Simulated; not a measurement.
# Charge state +1 of B_i (4-fold void) in BP (F-43m), part 2 of 2

How does the lattice of BP (F-43m) respond to B_i (4-fold void) at charge +1, and which states lie at the filling edge? The model is a cell of 54 host atoms with 1 B put in.

Plane-wave PAW DFT, r2SCAN and HSE06; relaxation and single points of a defect supercell at fixed charge in a uniform background.

So far: The structure; Relaxing the atoms, r2SCAN.

In doubt: a hybrid run on one k-point (step 3), which bears on gaps, levels and energies.

**3. Relaxation, HSE06**

Level of this step: plane-wave PAW DFT, HSE06; relaxation of all atoms of a supercell at fixed charge in a uniform background; PAW set soft_1.

A change of functional changes the forces, most of all where a carrier localises, so the structure is relaxed again under HSE06.

The sampling is now one point at (¼, ¼, ¼).

The input, qp1.hrelax/input.yaml:

```yaml
crystal:
  checkpoint: "../qp1.relax.run"
  host: checkpoint
total_charge: 1
basis:
  ecutwfc: 420
  xc_grid: 2
hamiltonian:
  xc: hse06
  pseudopotentials: { kind: paw, paw: { folder: soft_1 } }
kpoints:
  mp_grid: { grid: [1, 1, 1], shift: [0.25, 0.25, 0.25] }
scf:
  occupations: { method: fixed }
  max_iter: 100
output:
  forces: true
  charged_corrections:
    epsilon: 9.31
    static_epsilon: 9.42
    defect_position: [0.75, 0.083333, 0.75]
relax:
  f_tol: 0.03
  max_steps: 40
  escape_saddle: false
checkpoint:
  write: "../qp1.hrelax.run"
  compress: false
  write_wavefunctions: true
  write_every: 100000
```

The run is started by

```bash
dft run input.yaml --threads 8 --pin off --max-ram 18841MiB --backend cpu --events-out ev --progress --plain --runs-dir out
```

Numbers of over 12 decimals in the logs are rounded to 6 here.

What it wrote:

```text
[...]
Warning: kpoints.mp_grid.shift: disabling space-group detection — at a shift other than 0 and half a step a hybrid functional's run that is held to the crystal's symmetry can end above its lowest state, and by default nothing tells of it, so the full k-mesh [...]
crystal.checkpoint: the structure is that of <dir>, a `relax` run, at its step 6: its result, under r2scan at a charge of 1 e; 55 atoms read, 0 with a starting moment; this deck's functional is hse06; no density is read with it (checkpoint.read); [...]
exact exchange: scf.exx.singularity resolves to wigner_seitz, which cuts the screened interaction at the faces of the exchange supercell's Wigner-Seitz cell, so that each pair interacts once, at the shortest of its separations (the periodic images that this [...]
[...]
davidson cushion auto → on  (no smearing: the cushion is to keep the highest requested band from converging to the state above it; pin scf.eigensolver.cushion to override)
Crystal: 55 atoms, lattice volume = 630.129 Å³
Basis set: ecut = 420 eV, 12339 PW (Γ), exchange–correlation on 144×144×144 points (8 copies of the dense FFT grid, shifted against one another)
Bands: 164, of which v1, the nominal top of the filled ones, is band 109 counted from 1 (108 counted from 0)
Symmetry: 1 space group operations
k-points: 1
[...]
SCF iter   1: F=—  HF=-24809.143728 eV  |F-HF|=—  |Δ(HF+E_count)|=         —  Δρ=9.51e-2  dr2=6.55e1  ethr=1.00e-1  ⟨swp⟩=8.0  Hψ=659  notcnv=0
[...]
SCF iter  13: F=-24788.484147 eV  HF=-24788.484147 eV  |F-HF|=1.07e-8  |Δ(HF+E_count)|=   7.14e-8  Δρ=2.26e-6  dr2=3.09e-8  ethr=4.52e-10  ⟨swp⟩=4.0  Hψ=417  notcnv=0
SCF 1 converged in 13 iterations: F = -24788.484147 eV  dr2 = 3.09e-8
[...]
Exchange kernel: α = 0.2500, screened, ω = 0.2079 Å⁻¹, Wigner–Seitz truncation, v(0) = 835.3300 eV·Å³, q-mesh 1×1×1, nearest image of the exchange supercell L = 9.62 Å, pair-density grid 36×36×36, without the augmentation charges, whose exchange is taken in [...]
Frozen-core exchange: fock
[...]
SCF iter   9: F=-24807.088519 eV  HF=-24807.088520 eV  |F-HF|=5.88e-7  |Δ(HF+E_count)|=   1.19e-5  Δρ=8.50e-6  dr2=4.01e-6  ethr=1.10e-8  ⟨swp⟩=3.0  Hψ=365  notcnv=0
SCF 2 stopped early in 9 iterations: F = -24807.088519 eV  dr2 = 4.01e-6
  Residual-converged pass: ⟨swp⟩=4.0  Hψ=462  notcnv=0  max |occ|·‖R‖ = 5.4e-6 eV (tolerance 6.7e-6 eV)  dr2=4.02e-6  dr2_onsite=1.06e-8  max |Δocc| = 0.0e0
hybrid outer 1: dexx = +7.432e-2 eV, tail = 1.71e-5 eV
SCF iter   1: F=—  HF=-24807.088276 eV  |F-HF|=—  |Δ(HF+E_count)|=         —  Δρ=1.49e-5  dr2=1.96e-6  ethr=3.93e-8  ⟨swp⟩=5.0  Hψ=377  notcnv=0
[...]
SCF iter   3: F=-24807.088276 eV  HF=-24807.088276 eV  |F-HF|=4.58e-8  |Δ(HF+E_count)|=   6.18e-7  Δρ=3.25e-6  dr2=7.20e-8  ethr=4.88e-11  ⟨swp⟩=7.0  Hψ=581  notcnv=0
SCF 3 converged in 3 iterations: F = -24807.088276 eV  dr2 = 7.20e-8
[...]
hybrid outer 2: dexx = +7.775e-7 eV, tail = 1.47e-7 eV, Δε = 4.54e-4 eV (about 5.03e-5 eV left of the loop's levels), ΔF = 1.22e-3 eV/Å (tail 6.89e-4)
WARN: the filled states extend beyond the cell (their overlap across the Brillouin zone is 0.279, against 0 in a metal and nearly 1 for localised states). With one k-point a hybrid's gap, moments and forces can then be wrong. [...]
relax step   1: F+E_penalty+E_count = -24807.08827559 eV  Δ(F+E_penalty+E_count) = +0.000e0 eV  max|allowed force component| = 4.794e-1 eV/Å  Δτ_max = 0.0000 Å  (25 SCF iters, accepted)
[...]
relax step   2: F+E_penalty+E_count = -24807.12701233 eV  Δ(F+E_penalty+E_count) = -3.874e-2 eV  max|allowed force component| = 2.577e-1 eV/Å  Δτ_max = 0.0144 Å  (12 SCF iters, dr2 threshold 1.44e-5 eV, accepted)
relax step   3: F+E_penalty+E_count = -24807.14659689 eV  Δ(F+E_penalty+E_count) = -1.958e-2 eV  max|allowed force component| = 4.905e-2 eV/Å  Δτ_max = 0.0186 Å  (12 SCF iters, dr2 threshold 4.15e-6 eV, accepted)
relax step   4: F+E_penalty+E_count = -24807.14792200 eV  Δ(F+E_penalty+E_count) = -1.325e-3 eV  max|allowed force component| = 3.929e-2 eV/Å  Δτ_max = 0.0049 Å  (13 SCF iters, accepted)
relax step   5: F+E_penalty+E_count = -24807.14857053 eV  Δ(F+E_penalty+E_count) = -6.485e-4 eV  max|allowed force component| = 3.513e-2 eV/Å  Δτ_max = 0.0066 Å  (12 SCF iters, accepted)
[...]
relax step   6: F+E_penalty+E_count = -24807.14914333 eV  Δ(F+E_penalty+E_count) = -5.728e-4 eV  max|allowed force component| = 2.504e-2 eV/Å  Δτ_max = 0.0124 Å  (12 SCF iters, accepted)
hybrid SCF converged: 2 outer / 12 inner (+0 warm-up), last move |dexx| = 5.00e-9 eV, tail = 5.67e-8 eV
Stability not checked: this state was not tested for a lower state beside it, because the functional holds exact exchange (a hybrid, or Hartree-Fock), whose exchange loop this test does not read (fock_operator; see scf.lower_state_search)
Free energy (F): -24807.149143 eV
[...]
Internal energy: -24807.149143 eV  (E = F + TS)
E sigma→0 (E₀):  -24807.149143 eV
Fermi energy:    9.065268 eV
[...]
--- Forces (eV/Å), atoms counted from 1 ---
  atom   1  B      0.00325528     0.00113115     0.00296657
  atom   2  P     -0.00154981    -0.00392186    -0.00128094
  [... 2 atoms left out ...]
  atom   5  B     -0.01139015     0.00500085     0.00457101
  [... 16 atoms left out ...]
  atom  22  P     -0.00647681     0.00011681    -0.00578896
  [... 1 atom left out ...]
  atom  24  P     -0.01177064    -0.00555807    -0.00558273
  [... 11 atoms left out ...]
  atom  36  P     -0.00643084    -0.00574612     0.00021772
  atom  37  B      0.00457250     0.00568370    -0.01162042
  [... 3 atoms left out ...]
  atom  41  B      0.01327492     0.01421240     0.01370528
  [... 5 atoms left out ...]
  atom  47  B      0.00524537    -0.01171580     0.00581202
  [... 4 atoms left out ...]
  atom  52  P      0.00010593    -0.00578739    -0.00589619
  [... 1 atom left out ...]
  atom  54  P     -0.00636395    -0.01192426    -0.00572365
  atom  55  B      0.02504367     0.02138055     0.02182163
  max |Σ_I F_I| component: 4.80e-5 eV/Å
--- Charged-cell corrections in eV (Makov–Payne, q = +1.000 e, ε = 9.420) ---
[...]
E_corr1          = +0.257494  (monopole, q²α_M/2εL)
[...]
--- Band table (eV) ---
[...]
guard bands above this table: 15 of the run's 164 bands. The solve was not asked for them (output.publish_guard_bands: true or output.eigenvalues: true publishes all)
--- Relaxed structure (6 steps of the walk, 6 accepted, 0 SCFs on fresh bases) ---
  F+E_penalty+E_count = -24807.14914333 eV   max|allowed force component| = 2.504e-2 eV/Å
  atoms:
    - { symbol: B, position: [0.001931, 0.001408, 0.000564] }
    - { symbol: P, position: [0.250812, 0.250393, 0.249447] }
    [... 2 atoms left out ...]
    - { symbol: B, position: [-0.008351, 0.003960, 0.669563] }
    [... 16 atoms left out ...]
    - { symbol: P, position: [0.579908, 0.253838, 0.578567] }
    [... 1 atom left out ...]
    - { symbol: P, position: [0.579186, 0.254842, 0.920448] }
    [... 11 atoms left out ...]
    - { symbol: P, position: [0.579904, 0.912959, 0.919446] }
    - { symbol: B, position: [0.670934, 0.003986, -0.009777] }
    [... 3 atoms left out ...]
    - { symbol: B, position: [0.668296, 0.001358, 0.666958] }
    [... 5 atoms left out ...]
    - { symbol: B, position: [0.670941, 0.324595, 0.669596] }
    [... 4 atoms left out ...]
    - { symbol: P, position: [0.920813, 0.912937, 0.578540] }
    [... 1 atom left out ...]
    - { symbol: P, position: [0.921828, 0.912209, 0.920482] }
    - { symbol: B, position: [0.752221, 0.084856, 0.750527] }
```

Elapsed: 2.6 min, on 8 threads of Arm Neoverse V2, shared host; peak memory 1.4 GiB; 20 min of CPU time.

Step by step:

```csv
step,energy less that of the first step (eV),largest force component (eV/Å)
1,0.0000,0.4794
2,-0.0387,0.2577
3,-0.0583,0.0490
4,-0.0596,0.0393
5,-0.0603,0.0351
6,-0.0609,0.0250
```

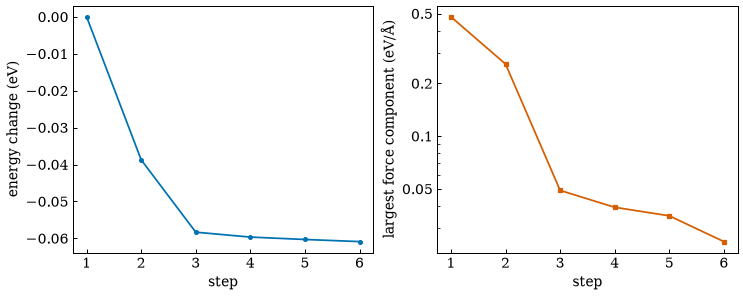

Energy and largest force along the relaxation.

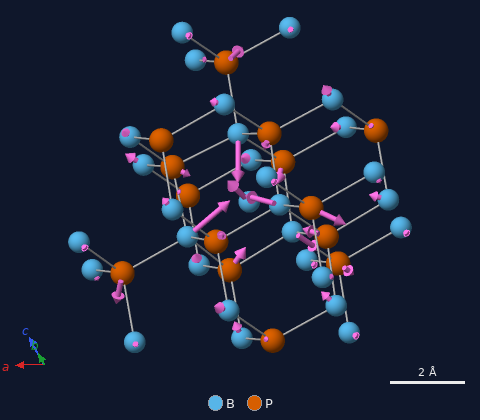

Displacements in the relaxation near the centre, exaggerated; the longest in the cell stands for 0.03 Å.

The atoms that moved most (Å):

```csv
atom,dx,dy,dz,length
B5,0.027,-0.015,-0.016,0.034
B47,-0.015,0.026,-0.015,0.034
B37,-0.015,-0.015,0.026,0.033
B41,-0.015,-0.015,-0.015,0.026
B55,0.016,0.012,0.013,0.024
P16,-0.021,-0.001,-0.001,0.021
P28,-0.001,-0.021,-0.001,0.021
P32,-0.001,-0.001,-0.021,0.021
```

The largest force component ends at 0.0250 eV/Å, within the tolerance of 0.03 eV/Å. The energy fell by 0.06 eV.

Neighbours of B55 at the end:

```csv
atom,distance (Å)
B5,1.881
B37,1.883
B47,1.884
B41,1.972
P54,2.311
P40,2.311
P24,2.313
P52,2.340
P36,2.342
P22,2.343
```

**4. Single point**

Defect states can disperse in a cell of this size, so the energy is taken again at a 2×2×2 shifted mesh, on the relaxed structure. This run also reports how far each state near the gap is spread.

The sampling is now a 2×2×2 shifted mesh.

The input, qp1.hyb/input.yaml:

```yaml
crystal:
  checkpoint: "../qp1.hrelax.run"
  host: checkpoint
total_charge: 1
basis:
  ecutwfc: 420
  xc_grid: 2
hamiltonian:
  xc: hse06
  pseudopotentials: { kind: paw, paw: { folder: soft_1 } }
kpoints:
  mp_grid: { grid: [2, 2, 2], shift: [0.5, 0.5, 0.5] }
scf:
  occupations: { method: fixed }
  max_iter: 100
output:
  forces: true
  charged_corrections:
    epsilon: 9.31
    static_epsilon: 9.42
    defect_position: [0.75, 0.083333, 0.75]
  eigenvalues: true
  eigenstates: { localisation: true }
  populations: true
checkpoint:
  read: "../qp1.hrelax.run"
  write: "../qp1.hyb.run"
  compress: false
  write_wavefunctions: false
  write_every: 100000
```

What it wrote:

```text
[...]
Crystal: 55 atoms, lattice volume = 630.129 Å³
Basis set: ecut = 420 eV, 12339 PW (Γ), exchange–correlation on 144×144×144 points (8 copies of the dense FFT grid, shifted against one another)
Bands: 164, of which v1, the nominal top of the filled ones, is band 109 counted from 1 (108 counted from 0)
Symmetry: 1 space group operations
[...]
k-points: 4 of 8 (time reversal used)
[...]
Stability of the state it starts from, as read at its close in the unpolarized treatment: not read, because the functional holds exact exchange (a hybrid, or Hartree-Fock), whose exchange loop this test does not read (fock_operator)
[...]
SCF iter   6: F=-24795.747542 eV  HF=-24795.747551 eV  |F-HF|=8.71e-6  |Δ(HF+E_count)|=   1.43e-4  Δρ=6.87e-5  dr2=3.10e-5  ethr=3.72e-7  ⟨swp⟩=4.0  Hψ=1698  notcnv=0
SCF 1 stopped early in 6 iterations: F = -24795.747542 eV  dr2 = 3.10e-5
[...]
Frozen-core exchange: fock
[...]
atom  54  P      0.10956625     0.39677546     0.10992299
  atom  55  B     -0.11142434    -0.11501183    -0.11458228
  max |Σ_I F_I| component: 1.09e-4 eV/Å
--- Charged-cell corrections in eV (Makov–Payne, q = +1.000 e, ε = 9.310 of the electrons, 9.420 with the ions) ---
[...]
E_corr1          = +0.260537  (monopole, q²α_M/2εL)
  F Makov-Payne    = n/a  (the rows are of the electrons' constant alone; dft place-levels tells what screens the charge)
[...]
--- Band table (eV) ---
[...]
[... further k-points left out ...]
--- Löwdin populations: 55 sites ---
  site symbol       q [e]
     0      B      3.6284
     1      P      4.2781
  [... 2 atoms left out ...]
     4      B      3.5914
  [... 16 atoms left out ...]
    21      P      4.2193
  [... 1 atom left out ...]
    23      P      4.2063
  [... 11 atoms left out ...]
    35      P      4.2193
    36      B      3.5917
  [... 3 atoms left out ...]
    40      B      3.5916
  [... 5 atoms left out ...]
    46      B      3.5917
  [... 4 atoms left out ...]
    51      P      4.2189
  [... 1 atom left out ...]
    53      P      4.2058
    54      B      3.0458
  spilling = 0.008368 (of n_electrons = 218.000000)
[key lines of the parts left out:]
Free energy (F): -24813.772792 eV
Fermi energy:    9.814119 eV
```

Wall time 3.3 min (8 threads); peak memory 8.8 GiB.

Under HSE06 at a 2×2×2 shifted mesh the largest force component on this structure is 0.58 eV/Å, so it isn't at rest in these settings.

From eigenstates.tsv, first k-point; energies on the run's zero. The participation number counts the atoms that a state is spread over, of 55; bands count from 0.

```csv
spin,band,energy (eV),occupation,participation,largest share on,share
both,103,7.724,2.00,53.0,B43,0.03
both,104,7.725,2.00,53.0,B27,0.03
both,105,7.994,2.00,53.2,B41,0.03
both,106,8.702,2.00,53.6,B5,0.02
both,107,8.702,2.00,53.6,B31,0.02
both,108,9.067,2.00,15.6,B55,0.21
both,109,11.195,0.00,25.1,B55,0.13
both,110,11.258,0.00,49.3,P54,0.04
both,111,11.261,0.00,49.4,P24,0.05
both,112,11.419,0.00,49.2,B55,0.04
both,113,11.596,0.00,33.9,B55,0.08
```

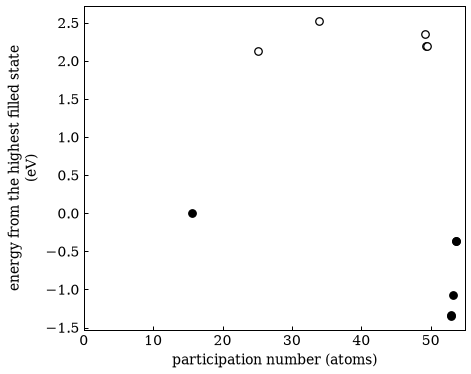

States next to the filling edge at the first k-point: energy against spread. Filled marks are occupied, open marks empty.

Under HSE06 at the first k-point of a 2×2×2 shifted mesh, the highest filled state is spread over 16 of 55 atoms, and the lowest empty one, 2.13 eV above it, is spread over 25 of 55 atoms.

Löwdin populations of the atoms near the centre, and their excess over far atoms of the same element, which can also hold differences between inequivalent host sites (the log counts sites from 0):

```csv
atom,distance from the centre (Å),electrons,excess
B55,0.03,3.046,-0.582
B37,1.89,3.592,-0.036
B47,1.90,3.592,-0.036
B5,1.90,3.591,-0.036
B41,1.94,3.592,-0.036
P36,2.32,4.219,-0.065
P22,2.32,4.219,-0.065
P52,2.33,4.219,-0.066
```

From the caveats of place-levels on the HSE06 run of this state at a 2×2×2 shifted mesh, each cut to its opening words:

- charge +1: how wide its charge is, is not read beside other atoms or cores, and a band state would take no correction
- charge +1: the host's ions (past the first shell or, of a walk that freed a part, those that it held) aren't shown at rest: they stand up to 0.033 Å off their sites, [...]
- charge +1: its sublattices stand up to 0.0019 Å off the host's, which by the two runs' forces adds about -0.02 eV to its energy against the host's, and moves the band [...]

**5. Results**

```
charge                                                                 : +1
total moment                                                           : none, the run has no spin polarisation
energy gained in the first finished relaxation of this state as set up : 1.84 eV, from the start as set up
largest displacement from the places given at the start (HSE06)        : 0.07 Å, counted against the far atoms
neighbours of B55 (HSE06)                                              : B 1.88, B 1.88, B 1.88, B 1.97, P 2.31, P 2.31, P 2.31, P 2.34, P 2.34, P 2.34 Å
correction by place-levels, image charge and alignment (HSE06)         : 0.40 eV
highest filled state at the first k-point                              : spread over 16 of 55 atoms
lowest empty state at the first k-point                                : 2.13 eV above it, spread over 25 of 55 atoms
```

What this shows: At charge +1 the cell relaxes by 1.84 eV from its start (a figure that depends in part on that start) in its first finished relaxation; after the last one (HSE06) atoms stand up to 0.07 Å from the places given at the start; at the first k-point the highest filled state is spread over 16 of 55 atoms and the lowest empty one lies 2.13 eV above it. place-levels (HSE06) holds charge +1 at 0 μB, and puts (+2/+1) at 0.10 eV and (+1/0) at 0.84 eV above the valence top, with a gap of 1.87 eV. The energy fell by 1.838 eV from the randomly displaced start; against the sites as typed, P52 ends farthest off, by 0.07 Å, once the mean shift is taken out. Under HSE06, first to last step the energy falls by 0.061 eV; the largest move, 0.034 Å, is that of B5 and 1 other atom alike. Limits: force components of up to 0.58 eV/Å remain in a run at the final settings.

[Logs are printed without paths, hosts, clocks, repeated set-up lines and the standing remarks that a program may print on its own settings, such as how far it seeks lower states.]

[Hosts, paths, dates, database ids (printed as entryN), source tags and the programs' standing remarks are cut or masked in the printed files.]

[A defect's name tells the site on which it was built; relaxed atoms can leave that site.]

[For some hosts the program warned that the k-mesh of the response run may be too coarse for force constants and the static dielectric constant; such warnings are not shown here.]
